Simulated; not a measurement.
**Run report: C$_{24}$O, geometry relaxation (part 1 of 5)**

System: C$_{24}$O (slab, 25 atoms in the cell).
Method: DFT PBE, scalar-relativistic, plane waves, PAW, PAW set soft_1, spin-polarised.

The structure derives from an entry of the Crystallography Open Database. The input holds or restrains some coordinates. Forces given for the steps count only the free coordinates. Figures and captions count atoms from 1; the log counts them from 0 in places.

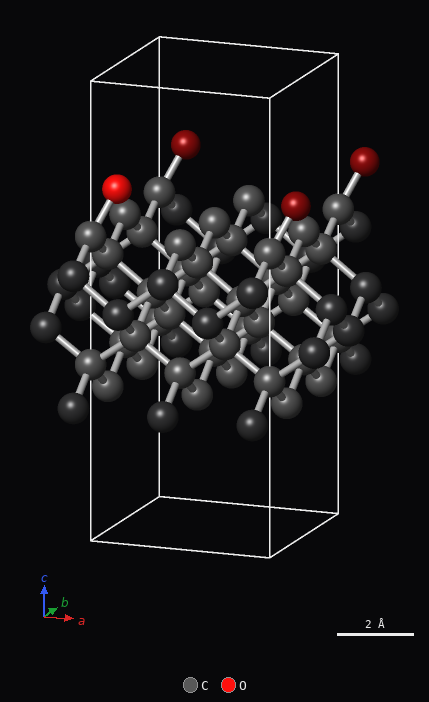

*The input geometry (ball-and-stick view of the cell of the calculation, with the vacuum cut short, seen slightly off an axis; neighbours outside the cell are drawn fainter). An atom can appear more than once, as a periodic image.*

Near neighbours in the periodic cell (some may lie outside the picture): C has 2 C at 1.48 to 1.55 Å; C has 4 C at 1.48 to 1.57 Å; C has 2 C at 1.48 Å and 1 O at 1.47 Å; O has 1 C at 1.47 Å.

Input file:
```yaml
crystal:
  lattice:
    - [5.0509324483, 0.0, 0.0]
    - [0.0, 5.0509324483, 0.0]
    - [0.0, 0.0, 19.8754933609]
  atoms:
    - { symbol: C, position: [0.0, 0.25, 0.2012528659] }
    - { symbol: C, position: [0.0, 0.75, 0.2012528659] }
    - { symbol: C, position: [0.5, 0.25, 0.2012528659] }
    - { symbol: C, position: [0.5, 0.75, 0.2012528659] }
    - { symbol: C, position: [0.0, 0.0, 0.2461768902] }
    - { symbol: C, position: [0.0, 0.5, 0.2461768902] }
    - { symbol: C, position: [0.5, 0.0, 0.2461768902] }
    - { symbol: C, position: [0.5, 0.5, 0.2461768902] }
    - { symbol: C, position: [0.25, 0.0, 0.2911009145] }
    - { symbol: C, position: [0.25, 0.5, 0.2911009145] }
    - { symbol: C, position: [0.75, 0.0, 0.2911009145] }
    - { symbol: C, position: [0.75, 0.5, 0.2911009145] }
    - { symbol: C, position: [0.25, 0.25, 0.3350346562] }
    - { symbol: C, position: [0.25, 0.75, 0.3350346562] }
    - { symbol: C, position: [0.75, 0.25, 0.3350346562] }
    - { symbol: C, position: [0.75, 0.75, 0.3350346562] }
    - { symbol: C, position: [0.0, 0.25, 0.3821901768] }
    - { symbol: C, position: [0.0, 0.75, 0.3821901768] }
    - { symbol: C, position: [0.5, 0.25, 0.3821901768] }
    - { symbol: C, position: [0.5, 0.75, 0.3821901768] }
    - { symbol: C, position: [0.0, 0.0, 0.4213980105] }
    - { symbol: C, position: [0.0, 0.5, 0.4213980105] }
    - { symbol: C, position: [0.5, 0.0, 0.4213980105] }
    - { symbol: C, position: [0.5, 0.5, 0.4213980105] }
    - { symbol: O, position: [0.0833333333, 0.1666666667, 0.4780259108], spin: 2.0 }
basis:
  ecutwfc: 420
kpoints:
  mp_grid: { grid: [5, 5, 1] }
hamiltonian:
  xc: pbe
  pseudopotentials: { kind: paw, paw: { folder: soft_1 } }
scf:
  occupations: { method: gaussian, width: 0.05 }
output:
  forces: true
  eigenvalues: true
  populations: true
  write_density: true
  write_potential: true
  elf: true
  volumetric_format: npy
magnetization:
  spin_polarized: true
relax:
  adjacent_minimum: "off"
  f_tol: 0.025
  max_steps: 16
  constraints:
    - { sites: [0, 1, 2, 3, 4, 5, 6, 7, 8, 9, 10, 11, 12, 13, 14, 15, 16, 17, 18, 19, 20, 21, 22, 23] }
    - { sites: [24], fix: xy }
efield:
  axis: 3
  dipole_correction: true
  ramp_width: 0.04
```

Run as:
```bash
dft run input.yaml --threads 2 --pin off --max-ram 6144MiB --backend cpu --events-out ev --progress --plain --runs-dir out
```

The program's output:
```
Engine: dft, x86_64-unknown-linux-gnu
Pseudopotentials: kind: paw
Pseudopotential: C, paw, valence charge 4, recommended cutoff 420 eV (normal), [file]
Pseudopotential: O, paw, valence charge 6, recommended cutoff 420 eV (normal), [file]
Functional definition: PBE
  parameter kappa = 0.804
  parameter beta = 0.06672455060314922
  exchange = pbe_x(kappa = kappa, mu = beta*pi^2/3)
  correlation = pbe_c(beta = beta)
Crystal: 25 atoms, lattice volume = 507.062 Å³
Basis set: ecut = 420 eV, 9935 PW (Γ), exchange–correlation on 72×72×270 points (8 copies of the dense FFT grid, shifted against one another)
Bands: 77, of which v1, the nominal top of the filled ones, is band 51 counted from 1 (50 counted from 0)
Symmetry: 1 space group operations
k-points: 13 of 25 (time reversal used)
Non-local potential: C, projectors of the file, l = 0: 2, l = 1: 2, l = 2: 1
Non-local potential: O, projectors of the file, l = 0: 2, l = 1: 2, l = 2: 1
PAW form: soft (Blöchl's): semilocal exchange-correlation on the pseudo side does not see the compensation charge
PAW one-centre angular grid: C, 110 points (default); XC on 64 Gauss nodes
PAW one-centre angular grid: O, 110 points (default); XC on 64 Gauss nodes
Initial density: superposition of atomic densities (neutral atoms: chi_scale 0, normalization atom)
Starting moments: Σ|m| = 2 μB on 1 of 25 sites
Initial wavefunctions: pseudopotential atomic-orbital guess
Functional: x = pbe(κ = 0.804, μ = 0.2195149727645171), c = pbe(β = 0.06672455060314922)
```

A run of the PBE relaxation behind this (25 atoms in its input) took 4.8 min (wall time) on 2 threads of Intel Xeon Platinum 8375C (Ice Lake), with a peak memory of 1.4 GiB. The host was shared with other jobs. The program was a development build.
